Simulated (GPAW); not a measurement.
# Li K ELNES/XANES of Li2O (Fm-3m) from DFT, part 2 of 3

What does one-electron theory with a core hole give for the Li K edge of Li2O (Fm-3m)?

GPAW 26.7.0; X-ray absorption from dipole matrix elements to empty bands, plane-wave PAW PBE.

So far. Step 2 (Ground state of the crystal): The mesh shows a gap of 5.07 eV, so the hole is first treated in a charged cell, without the excited electron. Step 3 (Spectrum without a core hole, Li atom 2): Main maxima below 24 eV (height): 2.1 eV (0.55), 7.8 eV (2.84), 13.0 eV (1.03) and 19.8 eV (1.56). A K edge sees empty p states on the absorber.

## 5. Spectrum with FCH, Li atom 2

The holes are 6.5 Å apart. In GPAW the data set carries the hole's charge, so charge=0 means a charged cell and charge=-1 a neutral one. The excited electron is left out and a uniform background balances the charge. After the field has converged, empty bands are computed with the density fixed and the dipole matrix elements are summed.

xas.py reads:

```python
import numpy as np
from ase import Atoms
from ase.parallel import parprint, paropen
from gpaw import GPAW, PW, FermiDirac, Mixer, MixerDif, setup_paths
from gpaw.test import gen
setup_paths.insert(0, '.')
gen('Li', name='fch1s', xcname='PBE', corehole=(1, 0, 1), write_xml=True)
from gpaw.mpi import world
world.barrier()

atoms = Atoms('O8Li16',
    cell=[[0, 4.61, 4.61],
     [4.61, 0, 4.61],
     [4.61, 4.61, 0]],
    scaled_positions=[[0, 0, 0],
     [0, 0, 0.5],
     [0, 0.5, 0],
     [0.5, 0, 0],
     [0, 0.5, 0.5],
     [0.5, 0, 0.5],
     [0.5, 0.5, 0],
     [0.5, 0.5, 0.5],
     [0.375, 0.375, 0.375],
     [0.375, 0.375, 0.875],
     [0.375, 0.875, 0.375],
     [0.875, 0.375, 0.375],
     [0.375, 0.875, 0.875],
     [0.875, 0.375, 0.875],
     [0.875, 0.875, 0.375],
     [0.875, 0.875, 0.875],
     [0.125, 0.125, 0.125],
     [0.125, 0.125, 0.625],
     [0.125, 0.625, 0.125],
     [0.625, 0.125, 0.125],
     [0.125, 0.625, 0.625],
     [0.625, 0.125, 0.625],
     [0.625, 0.625, 0.125],
     [0.625, 0.625, 0.625]],
    pbc=True)
atoms.calc = calc = GPAW(legacy_gpaw=True, mode=PW(500), xc='PBE', setups={8: 'fch1s'},
    kpts={'size': (4, 4, 4), 'gamma': True}, occupations=FermiDirac(0.02),
    charge=0, mixer=Mixer(0.1, 5, 50), maxiter=150,
    convergence={'density': 0.0001}, txt='scf.txt')
energy = atoms.get_potential_energy() + calc.get_reference_energy()
ef = calc.get_fermi_level()
out = dict(energy=energy, fermi=ef, forces=atoms.get_forces().tolist())
parprint(f'all-electron energy {energy:.4f} eV, Fermi level {ef:.4f} eV')
ev = np.array([[calc.get_eigenvalues(k, s) for k in range(len(calc.get_ibz_k_points()))] for s in range(calc.get_number_of_spins())])
out['homo'], out['lumo'], out['counts'] = ev[ev < ef].max(), ev[ev > ef].min(), sorted(set((ev < ef).sum((0, 2)).tolist()))
out['filled'] = (ev[:, 0] < ef).sum(1).tolist()

from ase.units import Ha
from gpaw.xas import dipole_matrix_elements
nb = int(calc.get_number_of_electrons() / 2) + 119
top, nb = nb, nb + 8 + nb // 12
nscf = calc.fixed_density(kpts={'size': (4, 4, 4), 'gamma': True}, nbands=nb,
    convergence={'bands': top, 'eigenstates': 1e-5}, maxiter=60, txt='nscf.txt')
cell = atoms.cell.array
ops = [cell.T @ U.T @ np.linalg.inv(cell.T) for U in nscf.wfs.kd.symmetry.op_scc]
filled = [32]  # bands filled in the ground state, by spin
E = np.arange(-6, 34, 0.1)
fwhm = np.interp(E, [4, 25], [0.9, 3.5])
Y, X, zero, highest = 0, 0, 1e9, 1e9
for spin in range(nscf.get_number_of_spins()):
    wfs = nscf.wfs
    A = dipole_matrix_elements(wfs.setups[8])
    eps = np.zeros((wfs.kd.nibzkpts, nb))
    d = np.zeros((3, A.shape[1], wfs.kd.nibzkpts, nb), complex)
    for kpt in wfs.kpt_u:
        if kpt.s == spin and 8 in kpt.P_ani:
            eps[kpt.k] = kpt.eps_n * Ha
            d[:, :, kpt.k] = (kpt.weight * wfs.nspins / 2) ** 0.5 * np.inner(A, kpt.P_ani[8])
    world.sum(eps)
    world.sum(d)
    T = np.einsum('amkn,bmkn->abkn', d, d.conj()).real
    T = sum(np.einsum('ai,ijkn,bj->abkn', R, T, R) for R in ops) / len(ops)
    empty = np.ones_like(eps, bool) & (np.arange(nb) >= filled[spin])
    zero, highest = min(zero, eps[empty].min()), min(highest, eps[:, top - 1].min())
    lines = [(eps, T, empty)] if spin == 0 else lines + [(eps, T, empty)]
for eps, T, empty in lines:
    f = np.einsum('aakn->akn', T).reshape(3, -1)
    x = eps.ravel() - zero
    w = np.interp(x, E, fwhm) / 2.35482
    g = np.exp(-0.5 * ((E[:, None] - x) / w) ** 2) / (w * (2 * np.pi) ** 0.5)
    Y = Y + (f * empty.ravel()) @ g.T
    X = X + (f * ~empty.ravel()) @ g.T
out.update(E=E.round(2).tolist(), xas=Y.tolist(), xes=X.tolist(), zero=zero, valid=highest - zero, nk=len(eps), nb=nb)
for i in range(0, len(E), 10):
    parprint(f'{E[i]:7.2f}', *(f'{v:10.3e}' for v in Y[:, i]))
import json
with paropen('out.json', 'w') as f:
    json.dump(out, f)
```

Command:

```bash
OMP_NUM_THREADS=1 mpirun -n 4 gpaw python xas.py
```

Numbers of over 12 decimals in the logs are rounded to 6 here.

The program printed:

```text
Input parameters:
  convergence: {density: 0.0001}
  kpts: {gamma: True,
         size: (4, 4, 4)}
  maxiter: 150
  mixer: {backend: pulay,
          beta: 0.1,
          method: separate,
          nmaxold: 5,
          weight: 50}
  mode: {ecut: 500.0,
         name: pw}
  occupations: {fixmagmom: False,
                name: fermi-dirac,
                width: 0.02}
  setups: {8: fch1s}
  xc: PBE

Initialize ...

[... PAW data sets ...]

Reference energy: -19503.016696  # eV

Spin-paired calculation

[... convergence settings ...]
Symmetries present (total): 6
  [... symmetry matrices ...]

64 k-points: 4 x 4 x 4 Monkhorst-Pack grid + [1/8,1/8,1/8]
13 k-points in the irreducible part of the Brillouin zone
       k-points in crystal coordinates                weights
   0:     0.00000000    0.00000000    0.00000000          1/64
   1:     0.25000000    0.00000000   -0.25000000          6/64
   2:     0.25000000    0.00000000    0.00000000          6/64
   3:     0.25000000    0.25000000   -0.25000000          6/64
   4:     0.25000000    0.25000000    0.00000000          6/64
   5:     0.25000000    0.25000000    0.25000000          2/64
   6:     0.50000000    0.00000000    0.00000000          3/64
   7:     0.50000000    0.25000000   -0.25000000          6/64
   8:     0.50000000    0.25000000    0.00000000         12/64
   9:     0.50000000    0.25000000    0.25000000          6/64
          ...
  12:     0.50000000    0.50000000    0.50000000          1/64

Wave functions: Plane wave expansion
  Cutoff energy: 500.000 eV
  Number of coefficients (min, max): 4940, 4992
  Pulay-stress correction: 0.000000 eV/Ang^3 (de/decut=0.000000)
  Using FFTW library
  Wavefunction extrapolation:
    Improved wavefunction reuse through dual PAW basis

Occupation numbers: Fermi-Dirac:
  width: 0.0200  # eV

Eigensolver
   Davidson(niter=2)

Densities:
  Coarse grid: 35*35*35 grid
  Fine grid: 70*70*70 grid
  Total Charge: 1.000000

Density mixing:
  Method: separate
  Backend: pulay
  Linear mixing parameter: 0.1
  old densities: 5
  Width of damping distribution: 1.1
  Damping of long wavelength oscillations: 50

[... Hamiltonian set-up ...]
Number of atoms: 24
Number of atomic orbitals: 96
Number of bands in calculation: 43
Number of valence electrons: 64
Bands to converge: occupied

... initialized

Initializing position-dependent things.

Density initialized from atomic densities
Creating initial wave functions:
  43 bands from LCAO basis set

                                Li
                         Li

                          Li
                   Li    Li    Li
                  Li   Li
                     O
              O    Li    Li
            Li    Li   Li
                Li
        O           O
             O    Li
           Li
              O
       O

Atomic positions and initial magnetic moments

Positions:
   0 O      0.000000    0.000000    0.000000    ( 0.0000,  0.0000,  0.0000)
   1 O      2.305000    2.305000    0.000000    ( 0.0000,  0.0000,  0.0000)
   2 O      2.305000    0.000000    2.305000    ( 0.0000,  0.0000,  0.0000)
   3 O      0.000000    2.305000    2.305000    ( 0.0000,  0.0000,  0.0000)
   4 O      4.610000    2.305000    2.305000    ( 0.0000,  0.0000,  0.0000)
   5 O      2.305000    4.610000    2.305000    ( 0.0000,  0.0000,  0.0000)
   6 O      2.305000    2.305000    4.610000    ( 0.0000,  0.0000,  0.0000)
[...]
21 Li     3.457500    5.762500    3.457500    ( 0.0000,  0.0000,  0.0000)
  22 Li     3.457500    3.457500    5.762500    ( 0.0000,  0.0000,  0.0000)
  23 Li     5.762500    5.762500    5.762500    ( 0.0000,  0.0000,  0.0000)

Unit cell:
           periodic     x           y           z      points  spacing
  1. axis:    yes    0.000000    4.610000    4.610000    35     0.1521
  2. axis:    yes    4.610000    0.000000    4.610000    35     0.1521
  3. axis:    yes    4.610000    4.610000    0.000000    35     0.1521

  Lengths:   6.519525   6.519525   6.519525
  Angles:   60.000000  60.000000  60.000000

Effective grid spacing dv^(1/3) = 0.1659

iter:   1  -130.928987
iter:   2  -128.873035   -1.43  -0.83
iter:   3  -126.699676   -1.29  -0.91
iter:   4  -126.628713   -1.51  -1.12
iter:   5  -126.630615   -2.18  -1.57
iter:   6  -126.593518   -2.97  -2.05
iter:   7  -126.587082   -3.54  -2.42
iter:   8  -126.590122c  -3.87  -2.67
iter:   9  -126.587758c  -4.20  -2.71
iter:  10  -126.587717c  -5.42  -3.22
iter:  11  -126.587726c  -5.89  -3.33
iter:  12  -126.587722c  -6.83  -3.47
iter:  13  -126.587736c  -6.22  -3.51
iter:  14  -126.587739c  -7.39  -3.85
iter:  15  -126.587742c  -7.10  -3.94
iter:  16  -126.587742c  -7.92c -4.22c

Converged after 16 iterations.

Dipole moment: (-0.138616, -0.138616, -0.138616) |e|*Ang

Energy contributions relative to reference atoms: (reference = -19503.016696)

Kinetic:        +98.998951
Potential:     -101.005400
External:        +0.000000
XC:            -124.901161
Entropy (-ST):   -0.000000
Local:           +0.319868
SIC:             +0.000000
--------------------------
Free energy:   -126.587742
Extrapolated:  -126.587742

Showing only first 2 kpts
 Kpt  Band  Eigenvalues  Occupancy
  0    30      1.82982    2.00000
  0    31      1.82982    2.00000
  0    32      6.17489    0.00000
  0    33      6.17491    0.00000

  1    30      1.52515    2.00000
  1    31      1.72153    2.00000
  1    32      7.16905    0.00000
[...]
Fermi level: 2.78429

Gap: 4.345 eV
Transition (v -> c):
  (s=0, k=0, n=31, [0.00, 0.00, 0.00]) -> (s=0, k=0, n=32, [0.00, 0.00, 0.00])
No difference between direct/indirect transitions

Forces in eV/Ang:
  0 O    -0.00184   -0.00184   -0.00184
  1 O     0.00184    0.00184   -0.00188
  2 O     0.00184   -0.00188    0.00184
  3 O    -0.00188    0.00184    0.00184
  4 O    -1.23584    1.23503    1.23503
  5 O     1.23503   -1.23584    1.23503
  6 O     1.23503    1.23503   -1.23584
[...]
21 Li    0.00020    0.74146    0.00020
 22 Li    0.00020    0.00020    0.74146
 23 Li    0.00013    0.00013    0.00013
Scalar-relativistic atomic PBE calculation for Li (Lithium, Z=3)
Core hole in 1s state (1s occupation: 1.0)
300 radial gridpoints.
|------------------------------------------------|
|------------------------------------------------|
[... the atom generator's iteration count ...]

Energy contributions:
-------------------------
Kinetic:       +4.912696
XC:            -0.957647
Potential:     -8.893459
-------------------------
Total:         -4.938410

state      eigenvalue         ekin         rmax
-----------------------------------------------
1s^1.0 :    -3.159779     4.281063        0.337
2s^1.0 :    -0.455748     0.631633        2.136
2p^0.0 :    -0.371637     0.561325        1.929
-----------------------------------------------
(units: Bohr and Hartree)

Generating PAW setup
Kinetic energy of the core from tauc = 4.281643
Cutoffs:
rc(s)=2.000
rc(p)=2.000
rc(d)=2.000
rc(vbar)=1.800
rc(comp)=2.000
rc(nct)=2.000

Kinetic energy of the core states: 4.281063
Charge: 1.0
Core electrons: 1.0
Valence electrons: 1.0
Pseudo-core charge: 0.037699
Shape function alpha=2.500
Pseudo-electron charge 1.065086
state    eigenvalue         norm
--------------------------------
2s(1) :    -0.455748     1.027388
*s    :     0.544252
2p(0) :    -0.371637     0.945749
*p    :     0.628363
*d    :     0.000000
--------------------------------

Diagonalizing with gridspacing h=0.050

state   all-electron     PAW
-------------------------------
2s:      -0.455748    -0.455768
2p:      -0.371637    -0.371747
*d:                   -0.094387
*f:                   -0.020949
-------------------------------
all-electron energy -19629.6044 eV, Fermi level 2.7843 eV
[...]
31.00  7.375e-04  7.375e-04  7.375e-04
  32.00  7.655e-04  7.655e-04  7.655e-04
  33.00  7.938e-04  7.938e-04  7.938e-04
```

Run time: 96 s. Hardware: 4 MPI ranks of Intel Xeon Platinum 8559C (Emerald Rapids), shared host; peak memory 0.47 GiB.

The Li K spectrum, Li atom 2, full core hole (charged cell) (energy from the lowest empty level; intensity scaled to a mean of 1 over the first 20 eV):

| E (eV) | intensity |
| --- | --- |
| -2.0 | 0.00 |
| -0.5 | 0.03 |
| 1.0 | 1.89 |
| 2.5 | 0.56 |
| 4.0 | 0.74 |
| 5.5 | 3.29 |
| 7.0 | 0.87 |
| 8.5 | 0.51 |
| 10.0 | 0.32 |
| 11.5 | 0.58 |
| 13.0 | 0.85 |
| 14.5 | 0.67 |
| 16.0 | 0.84 |
| 17.5 | 1.00 |
| 19.0 | 0.71 |
| 20.5 | 0.50 |
| 22.0 | 0.35 |
| 23.5 | 0.27 |
| 25.0 | 0.25 |
| 26.5 | 0.24 |
| 28.0 | 0.22 |
| 29.5 | 0.22 |

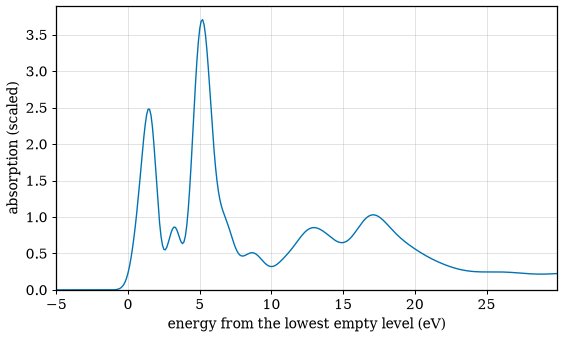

The Li K edge, Li atom 2, full core hole (charged cell): main maxima at 1.4, 5.2 and 17.1 eV.

Main maxima below 24 eV (height): 1.4 eV (2.48), 3.2 eV (0.86), 5.2 eV (3.71), 13.0 eV (0.85) and 17.1 eV (1.03). 

The hole costs E(hole) − E(ground) = 53.87 eV, and the lowest empty level of the hole cell on the spectrum's mesh lies at 6.17 eV, which puts the zero at 60.05 eV. One term is added: -3.34 eV, since the hole is spin-paired here and a spin-polarised one costs that much less in the free atom (computed apart). The photon energy is then 56.71 eV. The tabulated edge of the element is 54.7 eV. The functional and the charged cell's background leave an error of a few eV in such absolute values.

## 6. Excitation energy, Li atom 2

With the excited electron kept in the cell the system stays neutral, and the energy difference is an excitation energy by itself. In a small cell that electron takes up a good share of the lowest empty band, or all of one, which shifts the value from the true onset.

Changed against the first core-hole run: core hole to XCH, with the smearing that suits a partly filled band.

scf.py reads:

```python
import numpy as np
from ase import Atoms
from ase.parallel import parprint, paropen
from gpaw import GPAW, PW, FermiDirac, Mixer, MixerDif, setup_paths
from gpaw.test import gen
setup_paths.insert(0, '.')
gen('Li', name='fch1s', xcname='PBE', corehole=(1, 0, 1), write_xml=True)
from gpaw.mpi import world
world.barrier()

atoms = Atoms('O8Li16',
    cell=[[0, 4.61, 4.61],
     [4.61, 0, 4.61],
     [4.61, 4.61, 0]],
    scaled_positions=[[0, 0, 0],
     [0, 0, 0.5],
     [0, 0.5, 0],
     [0.5, 0, 0],
     [0, 0.5, 0.5],
     [0.5, 0, 0.5],
     [0.5, 0.5, 0],
     [0.5, 0.5, 0.5],
     [0.375, 0.375, 0.375],
     [0.375, 0.375, 0.875],
     [0.375, 0.875, 0.375],
     [0.875, 0.375, 0.375],
     [0.375, 0.875, 0.875],
     [0.875, 0.375, 0.875],
     [0.875, 0.875, 0.375],
     [0.875, 0.875, 0.875],
     [0.125, 0.125, 0.125],
     [0.125, 0.125, 0.625],
     [0.125, 0.625, 0.125],
     [0.625, 0.125, 0.125],
     [0.125, 0.625, 0.625],
     [0.625, 0.125, 0.625],
     [0.625, 0.625, 0.125],
     [0.625, 0.625, 0.625]],
    pbc=True)
atoms.calc = calc = GPAW(legacy_gpaw=True, mode=PW(500), xc='PBE', setups={8: 'fch1s'},
    kpts={'size': (4, 4, 4), 'gamma': True}, occupations=FermiDirac(0.04),
    charge=-1, mixer=Mixer(0.1, 5, 50), maxiter=150,
    convergence={'density': 0.0001}, txt='scf.txt')
energy = atoms.get_potential_energy() + calc.get_reference_energy()
ef = calc.get_fermi_level()
out = dict(energy=energy, fermi=ef, forces=atoms.get_forces().tolist())
parprint(f'all-electron energy {energy:.4f} eV, Fermi level {ef:.4f} eV')
ev = np.array([[calc.get_eigenvalues(k, s) for k in range(len(calc.get_ibz_k_points()))] for s in range(calc.get_number_of_spins())])
out['homo'], out['lumo'], out['counts'] = ev[ev < ef].max(), ev[ev > ef].min(), sorted(set((ev < ef).sum((0, 2)).tolist()))
out['filled'] = (ev[:, 0] < ef).sum(1).tolist()
import json
with paropen('out.json', 'w') as f:
    json.dump(out, f)
```

Command:

```bash
OMP_NUM_THREADS=1 mpirun -n 4 gpaw python scf.py
```

The program printed:

```text
Input parameters:
  charge: -1
  convergence: {density: 0.0001}
  kpts: {gamma: True,
         size: (4, 4, 4)}
  maxiter: 150
  mixer: {backend: pulay,
          beta: 0.1,
          method: separate,
          nmaxold: 5,
          weight: 50}
  mode: {ecut: 500.0,
         name: pw}
  occupations: {fixmagmom: False,
                name: fermi-dirac,
                width: 0.04}
  setups: {8: fch1s}
  xc: PBE

[...]
--------------------------------
2s(1) :    -0.455748     1.027388
*s    :     0.544252
2p(0) :    -0.371637     0.945749
*p    :     0.628363
*d    :     0.000000
--------------------------------

Diagonalizing with gridspacing h=0.050

state   all-electron     PAW
-------------------------------
2s:      -0.455748    -0.455768
2p:      -0.371637    -0.371747
*d:                   -0.094387
*f:                   -0.020949
-------------------------------
all-electron energy -19623.0679 eV, Fermi level 6.5959 eV
[key lines of the parts left out:]
Converged after 16 iterations.
Dipole moment: (-0.080737, -0.080737, -0.080737) |e|*Ang
Free energy:   -120.064211
Fermi level: 6.59588
```

Elapsed: 31 s, on 4 MPI ranks; peak memory 0.35 GiB; 2 min of CPU time.

The total-energy difference is 60.41 eV. With the free-atom term of -3.34 eV for this edge, the photon energy is 57.07 eV.

(Part 2 of 3 ends here.)

[Banner, clock and machine lines of the logs are left out without a mark of their own.]

[Logs are printed without paths, hosts, clocks, repeated set-up lines and the standing remarks that a program may print on its own settings, such as how far it seeks lower states.]

[Hosts, paths, dates, database ids (printed as entryN), source tags and the programs' standing remarks are cut or masked in the printed files.]

[Lists of maxima count a maximum above −3 eV only where it reaches 4 % of the highest in the window and stands out from its surroundings by 2 % of it (1.5 % where it reaches 55 %); shoulders and weaker maxima are passed over, and of the rest the first, up to two pre-edge ones and the few strongest are named.]
